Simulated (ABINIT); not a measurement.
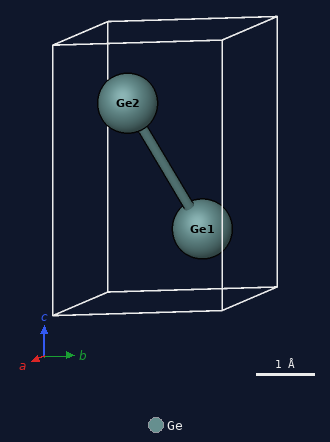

Fig. 1: The structure (ball-and-stick view of the cell of the calculation, seen slightly off an axis; atoms are numbered from 1 in the order of the input).

Single-point calculation of Ge

System: Ge (2 atoms in the cell).
Method: Kohn-Sham DFT of a periodic cell, LDA, PseudoDojo NC SR LDA v0.4.1 standard, no spin polarisation (ABINIT 10.8.3).

The structure derives from a Materials Project entry.

## Input file
```
# Pseudopotentials
pp_dirpath "./"
pseudos "Ge.upf"

# Structure
acell 3*1.0 Angstrom
rprim
     1.4880529250    -2.5946896100     0.0000000000
     1.4880529250     2.5946896100     0.0000000000
     0.0000000000     0.0000000000     4.7275957900
ntypat 1
znucl 32
natom 2
typat 1 1
xred
     0.3334466300     0.6665533700     0.2500000000
     0.6665533700     0.3334466300     0.7500000000
chkprim 0
chksymtnons 0
tolsym 1.0e-6

# Plane-wave basis
ecut 952.398519 eV

# k points
kptopt 1
ngkpt 8 8 4
nshiftk 1
shiftk 0.0 0.0 0.0

# Exchange and correlation
ixc 7

# Bands and occupations
nband 18
occopt 3
tsmear 0.05 eV

# SCF cycle
nstep 100
tolvrs 1.0e-10

# Output
iomode 3
prtwf 0
prteig 0
prtebands 0
prtden 1
prtvha 1
prtvclmb 1
prtpot 1
prtelf 1
```

Hardware: 1 thread of Arm Neoverse V2, 24 GiB of memory available, shared host.

Launch command:
```bash
abinit run.abi > log 2>&1
```

## What the program printed
```
.Version 10.8.3 of ABINIT
 Symmetries : space group Cm c m (# 63); Bravais oC (1-face-center ortho.)
================================================================================
 Values of the parameters that define the memory need of the present run
     intxc =       0    ionmov =       0      iscf =       7    lmnmax =       6
     lnmax =       6     mgfft =      48  mpssoang =       3    mqgrid =    3001
     natom =       2  nloc_mem =       1    nspden =       1   nspinor =       1
    nsppol =       1      nsym =       8    n1xccc =    2501    ntypat =       1
    occopt =       3   xclevel =       1
       mpw =        2460          nfft =       49152          nkpt =          63
================================================================================
================================================================================

--------------------------------------------------------------------------------
------------- Echo of variables that govern the present computation ------------
--------------------------------------------------------------------------------
 -outvars: echo values of preprocessed input variables --------
            acell      1.8897261259E+00  1.8897261259E+00  1.8897261259E+00 Bohr
              amu      7.26100000E+01
          chkprim           0
      chksymtnons           0
             ecut      3.50000000E+01 Hartree
                       outvar_i_n : Printing only first  50 k-points.
              ixc           7
                       outvar_i_n : Printing only first  50 k-points.
         kptrlatt        8    0    0      0    8    0      0    0    4
          kptrlen      3.57354451E+01
            natom           2
            nband          18
            ngfft          32      32      48
             nkpt          63
            nstep         100
             nsym           8
           ntypat           1
                       prtocc : prtvol=0, do not print more k-points.
           occopt           3
        prtebands           0
           prteig           0
           prtelf           1
           prtpot           1
         prtvclmb           1
           prtvha           1
            prtwf           0
            rprim      1.4880529250E+00 -2.5946896100E+00  0.0000000000E+00
                       1.4880529250E+00  2.5946896100E+00  0.0000000000E+00
                       0.0000000000E+00  0.0000000000E+00  4.7275957900E+00
          spgroup          63
           tolsym      1.00000000E-06
           tolvrs      1.00000000E-10
           tsmear      1.83746611E-03 Hartree
            typat      1  1
                       outvars : Printing only first  50 k-points.
           xangst      1.4880529250E+00  8.6430859730E-01  1.1818989475E+00
                       1.4880529250E+00 -8.6430859730E-01  3.5456968425E+00
            xcart      2.8120124891E+00  1.6333065372E+00  2.2334653193E+00
                       2.8120124891E+00 -1.6333065372E+00  6.7003959578E+00
             xred      3.3344663000E-01  6.6655337000E-01  2.5000000000E-01
                       6.6655337000E-01  3.3344663000E-01  7.5000000000E-01
            znucl       32.00000

================================================================================

 chkinp: Checking input parameters for consistency.

================================================================================
== DATASET  1 ==================================================================

--- !DatasetInfo
iteration_state: {dtset: 1, }
dimensions: {natom: 2, nkpt: 63, mband: 18, nsppol: 1, nspinor: 1, nspden: 1, mpw: 2460, }
cutoff_energies: {ecut:  35.0, pawecutdg:  -1.0, }
electrons: {nelect:   2.80000000E+01, charge:   0.00000000E+00, occopt:   3.00000000E+00, tsmear:   1.83746611E-03, }
meta: {optdriver: 0, ionmov: 0, optcell: 0, iscf: 7, paral_kgb: 0, }
...

 Exchange-correlation functional for the present dataset will be:
  LDA: Perdew-Wang 92 LSD fit to Ceperley-Alder data - ixc=7
  J.P.Perdew and Y.Wang, PRB 45, 13244 (1992)

 Real(R)+Recip(G) space primitive vectors, cartesian coordinates (Bohr,Bohr^-1):
 R(1)=  2.8120125 -4.9032527  0.0000000  G(1)=  0.1778086 -0.1019731  0.0000000
 R(2)=  2.8120125  4.9032527  0.0000000  G(2)=  0.1778086  0.1019731  0.0000000
 R(3)=  0.0000000  0.0000000  8.9338613  G(3)=  0.0000000  0.0000000  0.1119337
 Unit cell volume ucvol=  2.4636030E+02 bohr^3
 Angles (23,13,12)=  9.00000000E+01  9.00000000E+01  1.20331510E+02 degrees

 getcut: wavevector=  0.0000  0.0000  0.0000  ngfft=  32  32  48
         ecut(hartree)=     35.000   => boxcut(ratio)=   2.01745

--- Pseudopotential description ------------------------------------------------
- pspini: atom type   1  psp file is ./Ge.upf
12 -1012 2 -1 1524                            pspcod,pspxc,lmax,lloc,mmax
     nproj     2     2     2

   1.69653809E+03                                ecore*ucvol(ha*bohr**3)
--------------------------------------------------------------------------------

================================================================================

--- !BeginCycle
iteration_state: {dtset: 1, }
solver: {iscf: 7, nstep: 100, nline: 4, wfoptalg: 0, }
tolerances: {tolvrs: 1.00E-10, }
...

     iter   Etot(hartree)      deltaE(h)  residm     vres2
 ETOT  1  -177.29129680010    -1.773E+02 9.414E-01 1.411E+01
 ETOT  2  -178.44478967892    -1.153E+00 5.048E-02 5.882E+00
 ETOT  3  -178.44614261410    -1.353E-03 3.021E-03 4.374E-01
 ETOT  4  -178.44621494845    -7.233E-05 7.128E-04 5.969E-02
 ETOT  5  -178.44622684794    -1.190E-05 1.311E-04 8.681E-05
 ETOT  6  -178.44622687275    -2.481E-08 8.467E-05 1.129E-05
 ETOT  7  -178.44622687601    -3.260E-09 2.917E-05 1.472E-08
 ETOT  8  -178.44622687601    -1.620E-12 1.846E-05 3.038E-10
 ETOT  9  -178.44622687602    -1.705E-12 6.302E-06 3.445E-11

 At SCF step    9       vres2   =  3.44E-11 < tolvrs=  1.00E-10 =>converged.

 Compute ELF
--------------------------------------------------------------------------------

 Compute kinetic energy density

 Compute gradient of the electron density
 Electron Localization Function (ELF) [min:0;max:1]
)     Maximum=    5.1246E-01  at reduced coord.    0.7813    0.2813    0.7917
)     Minimum=    1.1445E-07  at reduced coord.    0.3438    0.6563    0.2500
   Integrated=    7.8311E+01

--------------------------------------------------------------------------------
 End of ELF section

 Cartesian components of stress tensor (hartree/bohr^3)
  sigma(1 1)=  2.34296585E-04  sigma(3 2)=  0.00000000E+00
  sigma(2 2)=  2.12650396E-04  sigma(3 1)=  0.00000000E+00
  sigma(3 3)= -5.49414703E-05  sigma(2 1)=  0.00000000E+00

--- !ResultsGS
iteration_state: {dtset: 1, }
comment   : Summary of ground state results
lattice_vectors:
- [  2.8120125,  -4.9032527,   0.0000000, ]
- [  2.8120125,   4.9032527,   0.0000000, ]
- [  0.0000000,   0.0000000,   8.9338613, ]
lattice_lengths: [   5.65237,    5.65237,    8.93386, ]
lattice_angles: [ 90.000,  90.000, 120.332, ] # degrees, (23, 13, 12)
lattice_volume:   2.4636030E+02
convergence: {deltae: -1.705E-12, res2:  3.445E-11, residm:  6.302E-06, diffor: null, }
etotal    :  -1.78446227E+02
entropy   :   0.00000000E+00
fermie    :   2.17708259E-01
cartesian_stress_tensor: # hartree/bohr^3
- [  2.34296585E-04,   0.00000000E+00,   0.00000000E+00, ]
- [  0.00000000E+00,   2.12650396E-04,   0.00000000E+00, ]
- [  0.00000000E+00,   0.00000000E+00,  -5.49414703E-05, ]
pressure_GPa:  -3.8444E+00
xred      :
- [  3.3345E-01,   6.6655E-01,   2.5000E-01, Ge]
- [  6.6655E-01,   3.3345E-01,   7.5000E-01, Ge]
cartesian_forces: # hartree/bohr
- [ -7.00582393E-22,   9.28804201E-05,  -1.76600214E-31, ]
- [  7.00582393E-22,  -9.28804201E-05,   1.76600214E-31, ]
force_length_stats: {min:   9.28804201E-05, max:   9.28804201E-05, mean:   9.28804201E-05, }
...

 Integrated electronic density in atomic spheres:
 ------------------------------------------------
 Atom  Sphere_radius  Integrated_density
    1        2.00000         11.49251924
    2        2.00000         11.49251924
================================================================================

 ----iterations are completed or convergence reached----

 Mean square residual over all n,k,spin=   10.703E-09; max=  63.022E-07
 reduced coordinates (array xred) for    2 atoms
       0.333446630000      0.666553370000      0.250000000000
       0.666553370000      0.333446630000      0.750000000000
 rms dE/dt=  3.7185E-04; max dE/dt=  4.5542E-04; dE/dt below (all hartree)
    1       0.000455416175     -0.000455416175      0.000000000000
    2      -0.000455416175      0.000455416175     -0.000000000000

 cartesian coordinates (angstrom) at end:
    1      1.48805292500000     0.86430859729897     1.18189894750000
    2      1.48805292500000    -0.86430859729897     3.54569684250000

 cartesian forces (hartree/bohr) at end:
    1     -0.00000000000000     0.00009288042008    -0.00000000000000
    2      0.00000000000000    -0.00009288042008     0.00000000000000
 frms,max,avg= 5.3624536E-05 9.2880420E-05   0.000E+00  0.000E+00  0.000E+00 h/b

 cartesian forces (eV/Angstrom) at end:
    1     -0.00000000000000     0.00477610323184    -0.00000000000000
    2      0.00000000000000    -0.00477610323184     0.00000000000000
 frms,max,avg= 2.7574845E-03 4.7761032E-03   0.000E+00  0.000E+00  0.000E+00 e/A
 length scales=  1.889726125908  1.889726125908  1.889726125908 bohr
              =  1.000000000000  1.000000000000  1.000000000000 angstroms
 Fermi (or HOMO) energy (hartree) =   0.21771   Average Vxc (hartree)=  -0.43779
 Eigenvalues (hartree) for nkpt=  63  k points:
 kpt#   1, nband= 18, wtk=  0.00391, kpt=  0.0000  0.0000  0.0000 (reduced coord)
  -0.69969   -0.69955   -0.69943   -0.69926   -0.69918   -0.69910   -0.69856   -0.69856
  -0.69583   -0.69583   -0.28211   -0.06789    0.00781    0.44877    0.45293    0.52448
   0.52867    0.57496
      occupation numbers for kpt#   1
   2.00000    2.00000    2.00000    2.00000    2.00000    2.00000    2.00000    2.00000
   2.00000    2.00000    2.00000    2.00000    2.00000    0.00000    0.00000    0.00000
   0.00000    0.00000
 prteigrs : prtvol=0 or 1, do not print more k-points.

--- !EnergyTerms
iteration_state     : {dtset: 1, }
comment             : Components of total free energy in Hartree
kinetic             :  1.33860345860517E+02
hartree             :  4.37370936440297E+01
xc                  : -4.29141552612065E+01
Ewald energy        : -1.13754323498142E+02
psp_core            :  6.88641022485556E+00
local_psp           : -1.13646661562649E+02
non_local_psp       : -9.26146347510153E+01
internal            : -1.78445925343610E+02
'-kT*entropy'       : -3.01532406088150E-04
total_energy        : -1.78446226876016E+02
total_energy_eV     : -4.85576920366124E+03
band_energy         : -1.38711035442293E+01
...

 Cartesian components of stress tensor (hartree/bohr^3)
  sigma(1 1)=  2.34296585E-04  sigma(3 2)=  0.00000000E+00
  sigma(2 2)=  2.12650396E-04  sigma(3 1)=  0.00000000E+00
  sigma(3 3)= -5.49414703E-05  sigma(2 1)=  0.00000000E+00

-Cartesian components of stress tensor (GPa)         [Pressure= -3.8444E+00 GPa]
- sigma(1 1)=  6.89324353E+00  sigma(3 2)=  0.00000000E+00
- sigma(2 2)=  6.25639066E+00  sigma(3 1)=  0.00000000E+00
- sigma(3 3)= -1.61643386E+00  sigma(2 1)=  0.00000000E+00

== END DATASET(S) ==============================================================
================================================================================

 -outvars: echo values of variables after computation  --------
            acell      1.8897261259E+00  1.8897261259E+00  1.8897261259E+00 Bohr
           etotal     -1.7844622688E+02
            fcart     -7.0058239292E-22  9.2880420080E-05 -1.7660021367E-31
                       7.0058239292E-22 -9.2880420080E-05  1.7660021367E-31
            rprim      1.4880529250E+00 -2.5946896100E+00  0.0000000000E+00
                       1.4880529250E+00  2.5946896100E+00  0.0000000000E+00
                       0.0000000000E+00  0.0000000000E+00  4.7275957900E+00
           strten      2.3429658524E-04  2.1265039634E-04 -5.4941470268E-05
                       0.0000000000E+00  0.0000000000E+00  0.0000000000E+00
           xangst      1.4880529250E+00  8.6430859730E-01  1.1818989475E+00
                       1.4880529250E+00 -8.6430859730E-01  3.5456968425E+00
             xred      3.3344663000E-01  6.6655337000E-01  2.5000000000E-01
                       6.6655337000E-01  3.3344663000E-01  7.5000000000E-01
 Calculation completed.
```

## Summary

| quantity | value |
| --- | --- |
| outcome | converged |
| space group (tolerance 0.01 Å) | Cmcm (63) |
| electrons treated | 28 |
| free energy | −4855.7692 eV |
| Fermi energy | 5.924 eV |
| gap on the k-point mesh | none (metallic) |
| pressure | −3.84 GPa |
| largest force (length of the vector) | 0.005 eV/Å |
| wall time | 59 s |
| peak memory | 0.1 GiB |

## Remarks

Points of doubt noted for this run: cutoff too low for stress.
